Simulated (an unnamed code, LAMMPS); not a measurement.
# Glassy 63GeO2-37SiO2 (mol %) (105 atoms): from LDA to hybrid functionals

Wanted: a ladder of functionals for glassy 63GeO2-37SiO2 (mol %) (105 atoms) at one geometry.

Main program and level: unnamed code; Kohn-Sham DFT, PBE, PAW (set soft_2), plane waves.

## 1. The structure

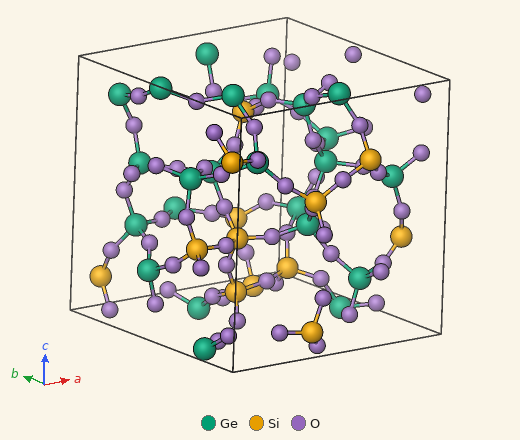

The cell as given, slightly off an axis (germanium teal, silicon orange, oxygen purple). Bonds to atoms that aren't drawn are left out. Some periodic images of atoms are drawn too.

The cell holds 105 atoms: 22 Ge, 13 Si and 70 O. Its edges and angles: a = 11.996 Å, b = 11.996 Å, c = 11.996 Å, α = 90.0°, β = 90.0°, γ = 90.0°. 105 atoms (22 Ge, 13 Si, 70 O) placed at random at 3.15 g/cm³, melted at 4000 K for 10 ps at fixed volume with the Morse and Coulomb pair potential with partial charges (Pedone, Malavasi, Menziani, Cormack and Segre, J. Phys. Chem. B 110, 11780 (2006)). Quenched from 4000 K to 300 K at 25 K/ps and fixed volume, held 10 ps at zero pressure, then minimised at fixed cell.

Before any run, some limits are plain. The quench rate of 25 K/ps is orders of magnitude faster than experiment, which tends to freeze in extra defects. The network of bonds at the start is that of the classical potential that made the cell, and needn't be the one that DFT or experiment would give. The Brillouin zone is sampled at Γ only, in a cell whose shortest periodic width is 12 Å.

## 2. Making the structure

A classical potential makes the cell, at a small fraction of what the same run would cost in DFT.

This step: classical MD, Morse and Coulomb pair potential with partial charges (Pedone, Malavasi, Menziani, Cormack and Segre, J. Phys. Chem. B 110, 11780 (2006)) (LAMMPS 22 Jul 2025 - Update 4).

The input, in.lmp:

```
# melt-quench of Ge22Si13O70
units metal
atom_style charge
boundary p p p
region box block 0 11.7546 0 11.7546 0 11.7546
create_box 3 box
mass 1 72.6300   # Ge
mass 2 28.0850   # Si
mass 3 15.9990   # O
create_atoms 1 random 22 20728 NULL overlap 1.5 maxtry 2000
create_atoms 2 random 13 20735 NULL overlap 1.5 maxtry 2000
create_atoms 3 random 70 20742 NULL overlap 1.5 maxtry 2000
pair_style hybrid/overlay pedone 5.5 coul/long 8.0
pair_coeff * * coul/long
pair_coeff 1 3 pedone 0.158118 2.294230 2.261313 5   # Ge-O
pair_coeff 2 3 pedone 0.340554 2.006700 2.100000 1   # Si-O
pair_coeff 3 3 pedone 0.042395 1.379316 3.618701 22   # O-O
set type 1 charge 2.4
set type 2 charge 2.4
set type 3 charge -1.2
kspace_style pppm 1.0e-4
neigh_modify delay 0 every 1 check yes
thermo_style custom step time temp pe press density
thermo_modify norm yes
timestep 0.002
thermo 100
min_style cg
minimize 1e-4 1e-4 200 2000
reset_timestep 0
velocity all create 4000 20729 mom yes dist gaussian
fix lim all nve/limit 0.05
fix lan all langevin 4000 4000 0.2 20730 zero yes
thermo 500
run 1000 post no
# [... 10 lines left out ...]
thermo 1666
fix md all npt temp 300 300 0.2 iso 0 0 2
run 5000 post no
unfix md
thermo 100
min_style cg
minimize 0 1e-3 2000 20000
write_dump all custom glass.dump id type xs ys zs modify sort id
```

Launch:

```
$ lmp -in in.lmp -log none -nocite
```

Numbers of over 12 decimals in the logs are rounded to 6 here.

What it wrote:

```text
LAMMPS (22 Jul 2025 - Update 4)
Created orthogonal box = (0 0 0) to (11.7546 11.7546 11.7546)
Created 22 atoms
Created 13 atoms
Created 70 atoms
PPPM initialization ...
  G vector (1/distance) = 0.37541142
  grid = 12 12 12
  estimated relative force accuracy = 8.8516595e-05
   Step          Time           Temp          PotEng         Press         Density
         0   0              0             -0.88644449     623542.3       3.1519856
        87   0.174          0             -16.743753     -15960.433      3.1519856
87 steps with 105 atoms
Minimization stats:
  Stopping criterion = energy tolerance
  Energy initial, next-to-last, final =
    -0.886444493611057  -16.7420938261015  -16.7437525505726
  Force two-norm initial, final = 346.27745 3.1953927
  Iterations, force evaluations = 87 108
   Step          Time           Temp          PotEng         Press         Density
[... 12 lines left out ...]
[... 1 line left out ...]
5000 steps with 105 atoms
   Step          Time           Temp          PotEng         Press         Density
[... 12 lines left out ...]
74000 steps with 105 atoms
   Step          Time           Temp          PotEng         Press         Density
[... 3 lines left out ...]
     84966   169.932        304.49801     -16.951759     -5118.869       2.9833194
     85000   170            318.94491     -16.951352     -12640.398      2.9651997
5000 steps with 105 atoms
   Step          Time           Temp          PotEng         Press         Density
     85000   170            318.94491     -16.95135      -12638.838      2.9651997
     85016   170.032        318.94491     -16.991729     -7072.8391      2.9651997
16 steps with 105 atoms
Minimization stats:
  Stopping criterion = linesearch alpha is zero
  Energy initial, next-to-last, final =
     -16.9513502523177  -16.9917290885108  -16.9917290885108
  Force two-norm initial, final = 15.128603 0.59701653
  Iterations, force evaluations = 16 65
```

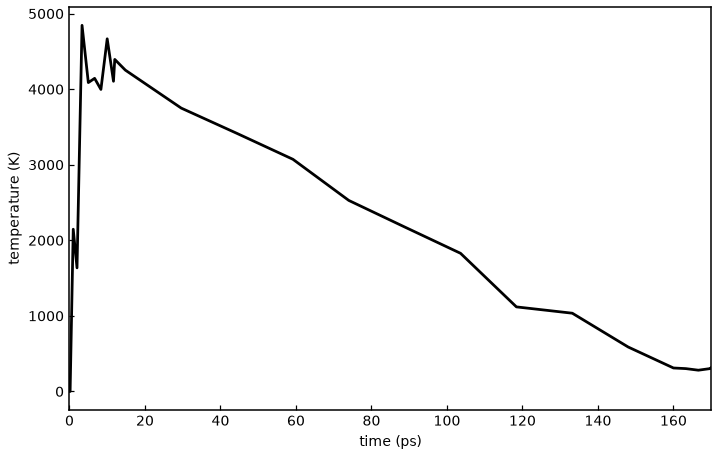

Temperature against time.

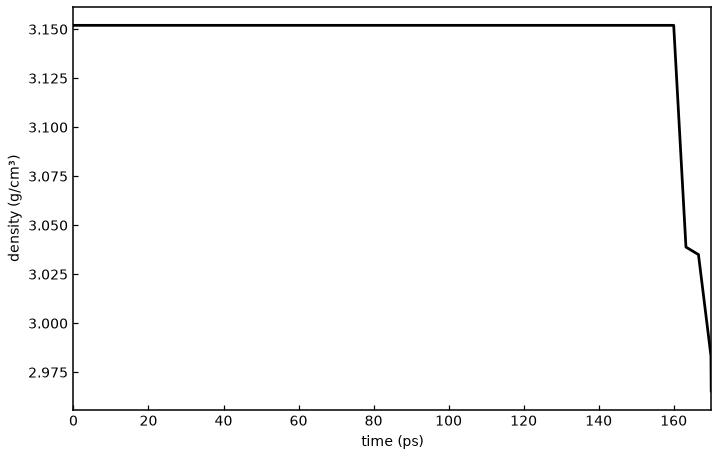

Density, plotted against time.

## 3. Plane-wave single point

This run is the reference for what follows, at a cutoff of 420 eV.

The input, input.yaml:

```yaml
crystal:
  lattice:
    - [11.99641, 0.0, 0.0]
    - [0.0, 11.99641, 0.0]
    - [0.0, 0.0, 11.99641]
  atoms:
    - { symbol: Ge, position: [0.57326, 0.29811, 0.42284] }
    - { symbol: Ge, position: [0.06267, 0.61174, 0.24209] }
    - { symbol: Ge, position: [0.74047, 0.77635, 0.79156] }
    - { symbol: Ge, position: [0.71238, 0.14453, 0.22752] }
    - { symbol: Ge, position: [0.73215, 0.39928, 0.62158] }
    - { symbol: Ge, position: [0.14608, 0.79039, 0.60776] }
    - { symbol: Ge, position: [0.90854, 0.61739, 0.63314] }
    - { symbol: Ge, position: [0.0833, 0.84805, 0.87296] }
    - { symbol: Ge, position: [0.81769, 0.66452, 0.36094] }
    - { symbol: Ge, position: [0.24831, 0.20624, 0.73767] }
    - { symbol: Ge, position: [0.42731, 0.75818, 0.00238] }
    - { symbol: Ge, position: [0.6125, 0.39148, 0.86534] }
    - { symbol: Ge, position: [0.25224, 0.37248, 0.96006] }
    - { symbol: Ge, position: [0.8443, 0.41955, 0.02603] }
    - { symbol: Ge, position: [0.863, 0.1574, 0.60318] }
    - { symbol: Ge, position: [0.43938, 0.9371, 0.35042] }
    - { symbol: Ge, position: [0.06774, 0.58162, 0.96539] }
    - { symbol: Ge, position: [0.33142, 0.5888, 0.59536] }
    - { symbol: Ge, position: [0.0305, 0.21458, 0.03512] }
    - { symbol: Ge, position: [0.10571, 0.42798, 0.64047] }
    - { symbol: Ge, position: [0.58252, 0.14348, 0.97378] }
    - { symbol: Ge, position: [0.17748, 0.84088, 0.34724] }
    - { symbol: Si, position: [0.93938, 0.18588, 0.34747] }
    - { symbol: Si, position: [0.35376, 0.44517, 0.36444] }
    - { symbol: Si, position: [0.41365, 0.51801, 0.12768] }
    - { symbol: Si, position: [0.13183, 0.98734, 0.1157] }
    - { symbol: Si, position: [0.50643, 0.62722, 0.79542] }
    - { symbol: Si, position: [0.69138, 0.88015, 0.28718] }
    - { symbol: Si, position: [0.69539, 0.76838, 0.04689] }
    - { symbol: Si, position: [0.67631, 0.53978, 0.17707] }
    - { symbol: Si, position: [0.65378, 0.02985, 0.73082] }
    - { symbol: Si, position: [0.02876, 0.08253, 0.80096] }
    - { symbol: Si, position: [0.38233, 0.0078, 0.09822] }
    - { symbol: Si, position: [0.45388, 0.10204, 0.57675] }
    - { symbol: Si, position: [0.10772, 0.37803, 0.37416] }
    - { symbol: O, position: [0.16767, 0.48586, 0.92193] }
    - { symbol: O, position: [0.76581, 0.44702, 0.14423] }
    - { symbol: O, position: [0.7081, 0.59081, 0.29749] }
    - { symbol: O, position: [0.12665, 0.92259, 0.2353] }
    - { symbol: O, position: [0.03905, 0.26403, 0.34008] }
    - { symbol: O, position: [0.40061, 0.64266, 0.0818] }
    - { symbol: O, position: [0.83307, 0.29645, 0.61297] }
    - { symbol: O, position: [0.90458, 0.14396, 0.46344] }
    - { symbol: O, position: [0.62106, 0.69413, 0.78216] }
    - { symbol: O, position: [0.13954, 0.70723, 0.315] }
    - { symbol: O, position: [0.71372, 0.84245, 0.15758] }
    - { symbol: O, position: [0.46126, 0.36934, 0.37422] }
    - { symbol: O, position: [0.3727, 0.87908, 0.05313] }
    - { symbol: O, position: [0.92528, 0.3062, 0.0582] }
    - { symbol: O, position: [0.63814, 0.22989, 0.31481] }
    - { symbol: O, position: [0.03658, 0.70003, 0.60474] }
    - { symbol: O, position: [0.92564, 0.65002, 0.26518] }
    - { symbol: O, position: [0.86811, 0.62447, 0.48605] }
    - { symbol: O, position: [0.44457, 0.59409, 0.68204] }
    - { symbol: O, position: [0.07424, 0.4783, 0.29406] }
    - { symbol: O, position: [0.96618, 0.11549, 0.68986] }
    - { symbol: O, position: [0.55844, 0.27814, 0.93268] }
    - { symbol: O, position: [0.24104, 0.3698, 0.37216] }
    - { symbol: O, position: [0.43205, 0.01619, 0.47151] }
    - { symbol: O, position: [0.25461, 0.04397, 0.10589] }
    - { symbol: O, position: [0.26778, 0.71575, 0.58612] }
    - { symbol: O, position: [0.22926, 0.50153, 0.64652] }
    - { symbol: O, position: [0.66372, 0.38048, 0.4961] }
    - { symbol: O, position: [0.11812, 0.90803, 0.00588] }
    - { symbol: O, position: [0.64044, 0.3643, 0.72739] }
    - { symbol: O, position: [0.29308, 0.28837, 0.84924] }
    - { symbol: O, position: [0.84939, 0.72221, 0.72084] }
    - { symbol: O, position: [0.94036, 0.51632, 0.98237] }
    - { symbol: O, position: [0.77161, 0.80175, 0.35822] }
    - { symbol: O, position: [0.70876, 0.01246, 0.28641] }
    - { symbol: O, position: [0.0642, 0.70988, 0.90344] }
    - { symbol: O, position: [0.13697, 0.86812, 0.48358] }
    - { symbol: O, position: [0.15376, 0.28968, 0.02872] }
    - { symbol: O, position: [0.15169, 0.84137, 0.74314] }
    - { symbol: O, position: [0.53499, 0.04324, 0.66693] }
    - { symbol: O, position: [0.00228, 0.16456, 0.90306] }
    - { symbol: O, position: [0.14908, 0.29747, 0.68342] }
    - { symbol: O, position: [0.4332, 0.01113, 0.22426] }
    [... 21 atom lines left out ...]
    - { symbol: O, position: [0.04727, 0.09365, 0.11328] }
    - { symbol: O, position: [0.42172, 0.70498, 0.86927] }
    - { symbol: O, position: [0.7445, 0.09353, 0.65219] }
    - { symbol: O, position: [0.09915, 0.60895, 0.10489] }
    - { symbol: O, position: [0.35517, 0.42969, 0.04349] }
    - { symbol: O, position: [0.56689, 0.78877, 0.0148] }
kpoints:
  mp_grid: { grid: [1, 1, 1] }
hamiltonian:
  xc: pbe
scf:
  occupations: { method: fixed }
output:
  forces: true
  stress: true
  populations: true
  dos:
    method: { smearing: { sigma: 0.08 } }
    de: 0.1
    projected: { site_lists: { Ge: [Ge], O: [O], Si: [Si] } }
  eigenvalues: true
  write_density: true
  write_potential: true
  volumetric_format: npy
```

Launch:

```
$ dft run input.yaml --threads 4 --pin off --max-ram 8192MiB --backend cpu --events-out ev --progress --plain --runs-dir out
```

What it wrote:

```text
Engine: dft, x86_64-unknown-linux-gnu
Pseudopotentials: kind: paw
Pseudopotential: Ge, paw, valence charge 14, recommended cutoff 420 eV (normal), Ge.paw
Pseudopotential: Si, paw, valence charge 4, recommended cutoff 420 eV (normal), Si.paw
Pseudopotential: O, paw, valence charge 6, recommended cutoff 420 eV (normal), O.paw
[... 5 lines on functional and potentials left out ...]
Crystal: 105 atoms, lattice volume = 1726.450 Å³
Basis set: ecut = 420 eV, 33641 PW (Γ), exchange–correlation on 162×162×162 points (8 copies of the dense FFT grid, shifted against one another)
Bands: 495, of which v1, the nominal top of the filled ones, is band 390 counted from 1 (389 counted from 0)
Symmetry: 1 space group operations
Space group: P1 (ITA 1), of the structure as read, at distance tolerance 1.2e-4 Å
k-points: 1
[... 7 lines on functional and potentials left out ...]
Initial density: superposition of atomic densities (neutral atoms: chi_scale 0, normalization atom), corrected by the library's trained network
Initial wavefunctions: pseudopotential atomic-orbital guess
Functional: x = pbe(κ = 0.804, μ = 0.219515), c = pbe(β = 0.066725)
SCF iter   1: F=—  HF=-142498.626562 eV  |F-HF|=—  |Δ(HF+E_count)|=         —  Δρ=2.90e-3  dr2=2.33e-1  ethr=1.77e-3  ⟨swp⟩=5.0  Hψ=1830  notcnv=0  defer=103
preconditioner: auto → Resta (q_TF=auto, 2.390 Å⁻¹)  ε∞=2.6  [insulator: Δε(μ)=1.973 eV  Ē_g=19.861 eV  n_scr=388 (ndim 8)  ℏωp=25.0 eV  f_vac=0.302  ε∞_Penn≈2.6]
SCF iter   2: F=—  HF=-142498.591624 eV  |F-HF|=—  |Δ(HF+E_count)|=   3.49e-2  Δρ=1.52e-3  dr2=5.32e-2  ethr=2.99e-5  ⟨swp⟩=2.0  Hψ=716  notcnv=0  defer=103
SCF iter   3: F=—  HF=-142498.586019 eV  |F-HF|=—  |Δ(HF+E_count)|=   5.60e-3  Δρ=8.37e-4  dr2=1.52e-2  ethr=6.82e-6  ⟨swp⟩=3.0  Hψ=679  notcnv=0  defer=103
SCF iter   4: F=—  HF=-142498.583666 eV  |F-HF|=—  |Δ(HF+E_count)|=   2.35e-3  Δρ=2.42e-4  dr2=1.25e-3  ethr=1.95e-6  ⟨swp⟩=2.0  Hψ=677  notcnv=0  defer=103
SCF iter   5: F=—  HF=-142498.583844 eV  |F-HF|=—  |Δ(HF+E_count)|=   1.79e-4  Δρ=1.73e-4  dr2=4.61e-4  ethr=1.61e-7  ⟨swp⟩=2.0  Hψ=677  notcnv=0  defer=103
SCF iter   6: F=—  HF=-142498.583772 eV  |F-HF|=—  |Δ(HF+E_count)|=   7.23e-5  Δρ=3.77e-5  dr2=2.54e-5  ethr=5.91e-8  ⟨swp⟩=2.0  Hψ=645  notcnv=0  defer=100
SCF iter   7: F=—  HF=-142498.587320 eV  |F-HF|=—  |Δ(HF+E_count)|=   3.55e-3  Δρ=2.13e-5  dr2=6.82e-6  ethr=3.26e-9  ⟨swp⟩=2.0  Hψ=885  notcnv=0  defer=100
SCF iter   8: F=—  HF=-142498.587321 eV  |F-HF|=—  |Δ(HF+E_count)|=   6.89e-7  Δρ=6.75e-6  dr2=7.33e-7  ethr=8.75e-10  ⟨swp⟩=2.0  Hψ=781  notcnv=0  defer=100
SCF iter   9: F=—  HF=-142498.587321 eV  |F-HF|=—  |Δ(HF+E_count)|=   1.48e-7  Δρ=2.57e-6  dr2=1.10e-7  ethr=9.40e-11  ⟨swp⟩=2.0  Hψ=781  notcnv=0  defer=100
SCF iter  10: F=-142498.587321 eV  HF=-142498.587321 eV  |F-HF|=5.79e-9  |Δ(HF+E_count)|=   2.75e-8  Δρ=1.24e-6  dr2=2.52e-8  ethr=1.28e-11  ⟨swp⟩=22.0  Hψ=4091  notcnv=0
SCF 1 converged in 10 iterations: F = -142498.587321 eV  dr2 = 2.52e-8
  greatest PAW one-centre occupation: 0.999 electrons in one spin orbital (limit 2), on the Ge atom at site 6 (counted from 0), in its partial waves of l = 2
WARN: The input density's exchange-correlation potential varies sharply where the density is thin. Do not read a vacuum level from v_tot or v_xc, or from such a field of the output density. On a cell that repeats whose density bears no net charge and no dipole along the vacuum's axis use v_es (v_loc + v_h of the components); [...]
SCF converged after 10 iterations
Free energy (F): -142498.587321 eV
Harris-Foulkes:  -142498.587321 eV  (|F-HF|=5.79e-9)
Internal energy: -142498.587321 eV  (E = F + TS)
E sigma→0 (E₀):  -142498.587321 eV
Fermi energy:    2.517516 eV
--- Per-component energies (eV) ---
  E_band       = -7698.073035
  E_kinetic    = 15424.366995
  E_local      = -118571.676960  (includes V_loc(G=0)·N_el)
  E_nonlocal   = 13083.939336
  E_hartree    = 50348.039069
  E_xc         = -7509.124615
  E_vxc        = -8580.545877  (∫ρ·V_xc dr)
  E_paw        = -62392.979462  (= ΣΔE_a)
  E_vpaw       = -9750.425468  (= ΣTr[D̂ρ^β])
  E_aug_tail   = 0.186140  (compensation charges beyond the density's cutoff)
  E_ewald      = -32881.337823
  E_smearing   = -0.000000  (= −TS)
  E_closure    = -0.000000  (closes the sum)
  Σ components = -142498.587321   (vs F -142498.587321, Δ=0.00e0)
--- Forces (eV/Å), atoms counted from 1 ---
  atom   1  Ge    -0.25249826    -0.50287635     1.16107667
  atom   2  Ge    -1.11023709     0.27721651     0.10445778
  atom   3  Ge    -1.40926338    -0.68717462     0.67549337
  atom   4  Ge    -1.72973543    -1.14295338     0.35614255
  atom   5  Ge    -0.09129466    -0.23961665     0.44187118
  atom   6  Ge    -0.82079021    -1.57483544     0.05729628
  atom   7  Ge     0.40096110    -0.31606355    -1.10626745
  atom   8  Ge     0.52785355     0.75884172     0.17124478
  atom   9  Ge     0.35406414    -0.44950667    -0.43174179
  atom  10  Ge    -0.97464437     0.60535877     0.08659730
  atom  11  Ge     1.89270222    -0.20941542     0.18098480
  atom  12  Ge     1.15672502     0.74734496    -0.59372815
  atom  13  Ge    -1.42367268     0.08702919    -0.00411991
  atom  14  Ge    -0.32469375     0.73716076    -0.31448052
[...]
atom 104  O      0.72623313    -0.72559423    -0.11642055
  atom 105  O      0.29207639     0.84369602    -0.29315909
  max |Σ_I F_I| component: 8.08e-5 eV/Å
--- Stress (GPa, compression-positive) ---
        4.940753       0.144936       0.270466
        0.144936       4.599631      -1.005036
        0.270467      -1.005036       3.179080
  P = ⅓ Tr σ = 4.2398 GPa (42.398 kbar)
--- Band table (eV) ---
  k-point 0: bands = ["-23.0988", "-23.0378", "-23.0051", "-22.7693", [... 479 levels ...], "11.9536", "11.9616", "12.0082", "12.0297", "12.0529", "12.1342", "12.1650", "12.1921", "12.2257", "12.2438", "12.3063", "12.3625"]
--- Löwdin populations: 105 sites ---
  site symbol       q [e]
     0     Ge     12.3096
     1     Ge     12.3223
     2     Ge     12.3051
[...]
104      O      6.8269
  spilling = 0.007435 (of n_electrons = 780.000000)
```

Elapsed: 45 s, on 4 threads of Intel Xeon Platinum 8259CL at 2.50GHz (Skylake/Cascade Lake), shared host; peak memory 2.5 GiB.

The program notes that the exchange-correlation potential is rough where the density is thin.

Numbers from this run:

| Item | Value |
| --- | --- |
| free energy | -142498.5873 eV |
| free energy per atom | -1357.1294 eV/atom |
| SCF cycles | 10 |
| pressure | 4.24 GPa |
| r.m.s. force component | 0.8129 eV/Å |
| longest force | 2.543 eV/Å |
| Fermi energy | 2.518 eV |
| gap (highest filled to lowest empty level) | 1.695 eV |
| spilling of the projection | 0.007435 |

The r.m.s. force component of 0.81 eV/Å and the pressure of 4.2 GPa set the scale for the differences below.

[end of part 1 of 3]

[Logs are printed without paths, hosts, clocks, repeated set-up lines and the standing remarks that a program may print on its own settings, such as how far it seeks lower states.]

[Hosts, paths, dates, database ids (printed as entryN), source tags and the programs' standing remarks are cut or masked in the printed files.]
